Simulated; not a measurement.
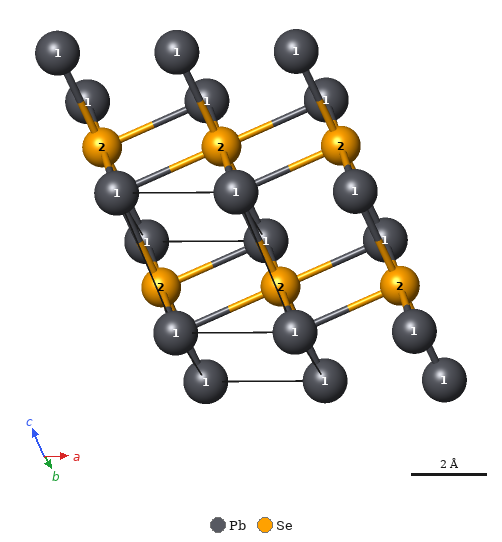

Fig. 1: The input geometry (ball-and-stick view of the reduced cell, repeated 2 × 1 × 2, seen at an oblique angle; atoms are numbered from 1 in the order of the input). Near neighbours in the crystal (not all of them lie inside the picture): Pb has 6 Se at 3.04 to 3.07 Å; Se has 6 Pb at 3.04 to 3.07 Å.

Band-structure calculation of PbSe (part 1 of 2)

System: PbSe (I4/mmm, 2 atoms in the cell).
Method: DFT, HSE06, plane waves, PAW, no spin polarisation (unnamed code).

The structure derives from an entry of the Crystallography Open Database. The geometry comes from this level: r2scan-rvv10 (a point of a series of strains). It belongs to a series of runs on one base structure; here: uniaxial_y strain -1.0%. Figures and captions count atoms from 1; the log counts them from 0 in places.

**Input**
```yaml
crystal:
  lattice:
    - [0.0, 3.039913378, 3.0696893648]
    - [3.0696893648, 0.0, 3.0696893648]
    - [3.0696893648, 3.039913378, 0.0]
  atoms:
    - { symbol: Pb, position: [0.0, 0.0, 0.0] }
    - { symbol: Se, position: [0.5, 0.5, 0.5] }
kpoints:
  mp_grid: { grid: [6, 6, 6] }
  band_path:
    path:
      - [0.0, 0.0, 0.0]
      - [0.5, 0.0, 0.5]
      - [0.625, 0.25, 0.625]
      - [0.375, 0.375, 0.75]
      - [0.5, 0.5, 0.5]
      - [0.5, 0.25, 0.75]
      - [0.0, 0.0, 0.5]
    npoints: 1
hamiltonian:
  xc: hse06
scf:
  occupations: { method: fixed }
  n_extra_bands: 4
output:
  forces: true
  stress: true
  eigenvalues: true
  write_density: true
  write_potential: true
  elf: true
  volumetric_format: npy
```

Run on 4 threads of Arm Neoverse N1, 54 GiB of memory available, shared host.

Command:
```bash
dft run input.yaml --threads 4 --pin off --max-ram 5529MiB --backend cpu --events-out ev --progress --plain --runs-dir out
```

**What the program printed**
```
Warning: output.stress: scf.convergence.dr2_threshold = 1e-7 eV (the SCF's general default) is looser than the 2e-10 eV advised for a printed stress (1e-10 eV for each atom of the cell: 2). What an SCF threshold leaves in a stress goes as its square root, and in the free energy as the threshold itself, and one threshold admits the most on a small cell: of the crystals measured, under no hybrid functional and no lock of the moments, on runs that ended without the residual-converged pass, on stresses that held no estimate of that error, the worst erred by over 100 MPa in a component at 1e-7 eV an atom and by under 5 at 1e-10. Set scf.convergence.dr2_threshold to 2e-10 eV or tighter. The threshold is an SCF's pass mark: one that does not reach it within its budget of iterations ends unconverged, or closes short of it on a stop that the run arms, and scf.convergence.dr2_threshold's page says what that costs each kind of run
Warning: output.stress: scf.exx.energy_threshold = 1e-6 eV is looser than the 2e-8 eV advised for a stress under a hybrid functional (1e-8 eV for each atom of the cell: 2). Every SCF of the exchange loop can meet its threshold on dr2 while the loop round them stops early: no threshold on dr2 bounds what that leaves in the stress. Set scf.exx.energy_threshold to 2e-8 eV or tighter. The threshold is the loop's pass mark: a loop that does not reach it within its budget of cycles ends unconverged, and scf.exx.energy_threshold's page has the law
scf.n_extra_bands = 4 over 15 filled bands (N_el = 30.0): the run solves 19 bands
Engine: dft, aarch64-unknown-linux-gnu
Pseudopotentials: kind: paw
Pseudopotential: Pb, paw, valence charge 14, recommended cutoff 420 eV (normal), Pb.paw
Pseudopotential: Se, paw, valence charge 16, recommended cutoff 420 eV (normal), Se.paw
Functional definition: HSE06
  parameter a = 0.25
  parameter omega = 0.11/bohr
  exchange = pbe_x - a*pbe_x_sr(omega) + a*exact_x_sr(omega)
  correlation = pbe_c
davidson cushion auto → on  (no smearing: the cushion is to keep the highest requested band from converging to the state above it; pin scf.eigensolver.cushion to override)
Crystal: 2 atoms, lattice volume = 57.290 Å³
Basis set: ecut = 420 eV, 1115 PW (Γ), exchange–correlation on 60×60×60 points (8 copies of the dense FFT grid, shifted against one another)
Bands: 19, of which v1, the nominal top of the filled ones, is band 15 counted from 1 (14 counted from 0)
Symmetry: 16 space group operations
Space group: I4/mmm (ITA 139), of the structure as read, at distance tolerance 3.9e-5 Å
k-points: 30 of 216
Non-local potential: Pb, projectors of the file, l = 0: 2, l = 1: 2, l = 2: 2, l = 3: 2
Non-local potential: Se, projectors of the file, l = 0: 2, l = 1: 2, l = 2: 3, l = 3: 1
PAW form: soft (Blöchl's): semilocal exchange-correlation on the pseudo side does not see the compensation charge
PAW frozen core: Pb, regenerated for the run's functional, and the local potential with it (the file was generated under x = pbe(κ = 0.804, μ = 0.2195149727645171), c = pbe(β = 0.06672455060314922))
PAW frozen core: Se, regenerated for the run's functional, and the local potential with it (the file was generated under x = pbe(κ = 0.804, μ = 0.2195149727645171), c = pbe(β = 0.06672455060314922))
PAW one-centre angular grid: Pb, 590 points (default); XC on 64 Gauss nodes
PAW one-centre angular grid: Se, 590 points (default); XC on 64 Gauss nodes
Initial density: superposition of atomic densities (neutral atoms: chi_scale 0, normalization atom), corrected by the library's trained network
Initial wavefunctions: pseudopotential atomic-orbital guess
Functional: x = pbe(κ = 0.804, μ = 0.2195149727645171), c = pbe(β = 0.06672455060314922), warm-up for x = pbe(κ = 0.804, μ = 0.2195149727645171) + 0.25 (exact − pbe) at short range (hse, ω = 0.20786987370883472 Å⁻¹), c = pbe(β = 0.06672455060314922); HSE06 as pw.x's `hse` composes it (authors' and Libxc's form: `xc: wpbeh`)
SCF iter   1: F=—  HF=-17376.604149 eV  |F-HF|=—  |Δ(HF+E_count)|=         —  Δρ=7.68e-4  dr2=2.61e-4  ethr=1.77e-3  ⟨swp⟩=8.5  Hψ=2398  notcnv=0
preconditioner: auto → none  [insulator: Δε(μ)=0.281 eV  Ē_g=15.347 eV  n_scr=14 (ndim 8)  ℏωp=21.9 eV  f_vac=0.019]
SCF iter   2: F=—  HF=-17376.604480 eV  |F-HF|=—  |Δ(HF+E_count)|=   3.31e-4  Δρ=2.91e-4  dr2=5.66e-5  ethr=8.72e-7  ⟨swp⟩=5.5  Hψ=2349  notcnv=0  defer=11
iter 3 solved again at ethr=1.53e-8 eV; its pass at ethr=1.89e-7 eV (dr2=4.58e-6 eV) is discarded
SCF iter   3: F=-17376.604508 eV  HF=-17376.604497 eV  |F-HF|=1.02e-5  |Δ(HF+E_count)|=   1.72e-5  Δρ=1.27e-4  dr2=4.65e-6  ethr=1.53e-8  ⟨swp⟩=2.7  Hψ=2822  notcnv=0  defer=1
SCF 1 stopped early in 3 iterations: F = -17376.604508 eV  dr2 = 4.65e-6
  greatest PAW one-centre occupation: 1.000 electrons in one spin orbital (limit 2), on the Se atom at site 1 (counted from 0), in its partial waves of l = 2
Initial density: handed on by an earlier stage of this run
Initial wavefunctions: those handed on with the density
Functional: x = pbe(κ = 0.804, μ = 0.2195149727645171) + 0.25 (exact − pbe) at short range (hse, ω = 0.20786987370883472 Å⁻¹), c = pbe(β = 0.06672455060314922); HSE06 as pw.x's `hse` composes it (authors' and Libxc's form: `xc: wpbeh`)
Exchange kernel: α = 0.2500, screened, ω = 0.2079 Å⁻¹, Wigner–Seitz truncation, v(0) = 1046.8454 eV·Å³, q-mesh 6×6×6, nearest image of the exchange supercell L = 25.92 Å, pair-density grid 18×18×18, without the augmentation charges, whose exchange is taken in its separable form by FFT convolution over the k-point mesh (sized by the pseudopotential files, 24×24×24 at the most), smooth part of the exact exchange by density-matrix convolution
Frozen-core exchange: fock
SCF iter   1: F=—  HF=-17381.741448 eV  |F-HF|=—  |Δ(HF+E_count)|=         —  Δρ=5.52e-3  dr2=1.68e-2  ethr=1.55e-7  ⟨swp⟩=8.1  Hψ=3416  notcnv=0
preconditioner: auto → none  [insulator: Δε(μ)=0.672 eV  Ē_g=17.164 eV  n_scr=14 (ndim 8)  ℏωp=21.9 eV  f_vac=0.020]
SCF iter   2: F=—  HF=-17381.732425 eV  |F-HF|=—  |Δ(HF+E_count)|=   9.02e-3  Δρ=2.36e-3  dr2=3.45e-3  ethr=1.55e-7  ⟨swp⟩=5.0  Hψ=2520  notcnv=0
SCF iter   3: F=—  HF=-17381.731968 eV  |F-HF|=—  |Δ(HF+E_count)|=   4.57e-4  Δρ=7.32e-4  dr2=9.44e-4  ethr=1.55e-7  ⟨swp⟩=4.0  Hψ=2180  notcnv=0
SCF iter   4: F=—  HF=-17381.738269 eV  |F-HF|=—  |Δ(HF+E_count)|=   6.30e-3  Δρ=7.62e-4  dr2=2.91e-4  ethr=1.55e-7  ⟨swp⟩=4.7  Hψ=2411  notcnv=0
SCF iter   5: F=—  HF=-17381.738172 eV  |F-HF|=—  |Δ(HF+E_count)|=   9.77e-5  Δρ=1.03e-4  dr2=1.26e-5  ethr=1.55e-7  ⟨swp⟩=3.8  Hψ=1861  notcnv=0
SCF iter   6: F=-17381.738247 eV  HF=-17381.738248 eV  |F-HF|=1.03e-6  |Δ(HF+E_count)|=   7.67e-5  Δρ=7.23e-5  dr2=2.69e-6  ethr=1.15e-8  ⟨swp⟩=4.1  Hψ=2051  notcnv=0
SCF 2 stopped early in 6 iterations: F = -17381.738247 eV  dr2 = 2.69e-6
hybrid outer 1: dexx = +7.067e-3 eV, tail = 4.89e-5 eV
Exchange kernel: α = 0.2500, screened, ω = 0.2079 Å⁻¹, Wigner–Seitz truncation, v(0) = 1046.8454 eV·Å³, q-mesh 6×6×6, nearest image of the exchange supercell L = 25.92 Å, pair-density grid 18×18×18, without the augmentation charges, whose exchange is taken in its separable form by FFT convolution over the k-point mesh (sized by the pseudopotential files, 24×24×24 at the most), smooth part of the exact exchange by density-matrix convolution
Frozen-core exchange: fock
SCF iter   1: F=—  HF=-17381.738282 eV  |F-HF|=—  |Δ(HF+E_count)|=         —  Δρ=4.46e-5  dr2=6.69e-7  ethr=8.14e-7  ⟨swp⟩=2.0  Hψ=1260  notcnv=0
preconditioner: auto → none  [insulator: Δε(μ)=0.680 eV  Ē_g=17.144 eV  n_scr=14 (ndim 8)  ℏωp=21.9 eV  f_vac=0.022]
SCF iter   2: F=—  HF=-17381.738283 eV  |F-HF|=—  |Δ(HF+E_count)|=   6.56e-7  Δρ=2.38e-5  dr2=1.77e-7  ethr=1.99e-9  ⟨swp⟩=4.5  Hψ=2255  notcnv=0
SCF iter   3: F=—  HF=-17381.738283 eV  |F-HF|=—  |Δ(HF+E_count)|=   2.26e-9  Δρ=9.66e-6  dr2=7.55e-8  ethr=3.45e-10  ⟨swp⟩=2.2  Hψ=1267  notcnv=0
SCF iter   4: F=—  HF=-17381.738283 eV  |F-HF|=—  |Δ(HF+E_count)|=   3.34e-7  Δρ=7.35e-6  dr2=3.38e-8  ethr=5.42e-11  ⟨swp⟩=4.5  Hψ=2274  notcnv=0
SCF iter   5: F=-17381.738283 eV  HF=-17381.738283 eV  |F-HF|=7.20e-10  |Δ(HF+E_count)|=   1.08e-8  Δρ=8.84e-7  dr2=9.63e-10  ethr=5.42e-11  ⟨swp⟩=3.0  Hψ=1494  notcnv=0
SCF 3 converged in 5 iterations: F = -17381.738283 eV  dr2 = 9.63e-10
  Residual-converged pass: ⟨swp⟩=2.9  Hψ=1304  notcnv=0  max |occ|·‖R‖ = 2.4e-6 eV (tolerance 2.4e-6 eV)  dr2=9.38e-10  dr2_onsite=6.39e-10  max |Δocc| = 0.0e0
```

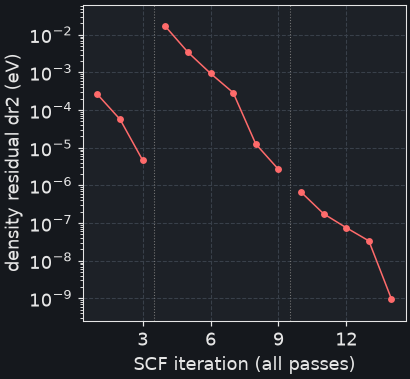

Fig. 2: Convergence of the self-consistent field: density residual dr2 against the SCF iteration. The run starts with a semilocal functional; after that each stretch between dotted lines is one SCF of the hybrid functional between two exact rebuilds of the exchange operator by the outer loop. Early passes are stopped at a loose threshold. The passes take 3, 6 and 5 iterations.

```
hybrid outer 2: dexx = +3.583e-7 eV, tail = 1.39e-8 eV, Δε = 1.84e-3 eV (about 5.63e-5 eV left of the loop's levels)
NSCF: frozen V_eff on 7 k-points
hybrid SCF converged: 2 outer / 11 inner (+3 warm-up), last move |dexx| = 3.58e-7 eV, tail = 1.39e-8 eV
Stability not checked: this state was not tested for a lower state beside it, because the functional holds exact exchange (a hybrid, or Hartree-Fock), whose exchange loop this test does not read (fock_operator; see scf.lower_state_search)
Free energy (F): -17381.738283 eV
Frozen-core exchange: fock
Harris-Foulkes:  -17381.738283 eV  (|F-HF|=7.20e-10)
Internal energy: -17381.738283 eV  (E = F + TS)
E sigma→0 (E₀):  -17381.738283 eV
Fermi energy:    8.788620 eV
--- Per-component energies (eV) ---
  E_band       = -496.067523
  E_kinetic    = 404.847906
  E_local      = -3526.460220  (includes V_loc(G=0)·N_el)
  E_nonlocal   = -246.518516
  E_hartree    = 1644.503678
  E_xc         = -260.028402
  E_vxc        = -185.130586  (∫ρ·V_xc dr)
  E_exx        = -99.578591  (= α·E_x^exact, valence–valence)
  E_paw        = -12285.248545  (= ΣΔE_a)
  E_vpaw       = -32.657412  (= ΣTr[D̂ρ^β])
  E_aug_tail   = -0.000594  (compensation charges beyond the density's cutoff)
  E_ewald      = -3012.514933
  E_core_change = -0.740068  (= ΣΔE_core)
  E_smearing   = -0.000000  (= −TS)
  E_closure    = 0.000002  (closes the sum)
  Σ components = -17381.738283   (vs F -17381.738283, Δ=0.00e0)
--- Forces (eV/Å), atoms counted from 1 ---
  atom   1  Pb    -0.00000000     0.00000000     0.00000000
  atom   2  Se    -0.00000000    -0.00000000    -0.00000000
  max |Σ_I F_I| component: 1.42e-29 eV/Å
--- Stress (GPa, compression-positive) ---
        0.919215       0.000000       0.000000
        0.000000       2.199800       0.000000
        0.000000       0.000000       0.919215
  P = ⅓ Tr σ = 1.3461 GPa (13.461 kbar)
--- Band table (eV; the first three rows and the last of 30) ---
  k-point 0: bands = ["-42.3665", "-42.3657", "-42.3625", "-42.3625", "-42.3621", "-9.8882", "-9.8838", "-9.8784", "-9.8759", "-9.8759", "-6.2677", "2.1358", "6.4999", "6.5969", "6.5969", "14.1679", "14.1679", "14.4045", "15.8972"]
  k-point 1: bands = ["-42.3665", "-42.3657", "-42.3625", "-42.3625", "-42.3621", "-9.8941", "-9.8906", "-9.8763", "-9.8700", "-9.8687", "-6.0379", "1.3165", "6.6205", "6.6670", "7.1566", "12.4830", "12.9955", "13.1342", "15.7177"]
  k-point 2: bands = ["-42.3665", "-42.3657", "-42.3625", "-42.3625", "-42.3621", "-9.9078", "-9.9054", "-9.8751", "-9.8544", "-9.8523", "-5.4671", "-0.1196", "6.8510", "6.8535", "8.0955", "10.5371", "11.5049", "11.5885", "16.5425"]
  k-point 29: bands = ["-42.3665", "-42.3657", "-42.3624", "-42.3624", "-42.3621", "-10.0255", "-9.8970", "-9.8686", "-9.8305", "-9.8305", "-4.6290", "0.8317", "3.1339", "5.0656", "5.0656", "12.8892", "15.1974", "15.1974", "15.7879"]
```

The HSE06 single point behind this (2 atoms in its input) took 1.7 min of wall time on 4 threads of Arm Neoverse N1. The machine was shared, and the unnamed code was a development build.
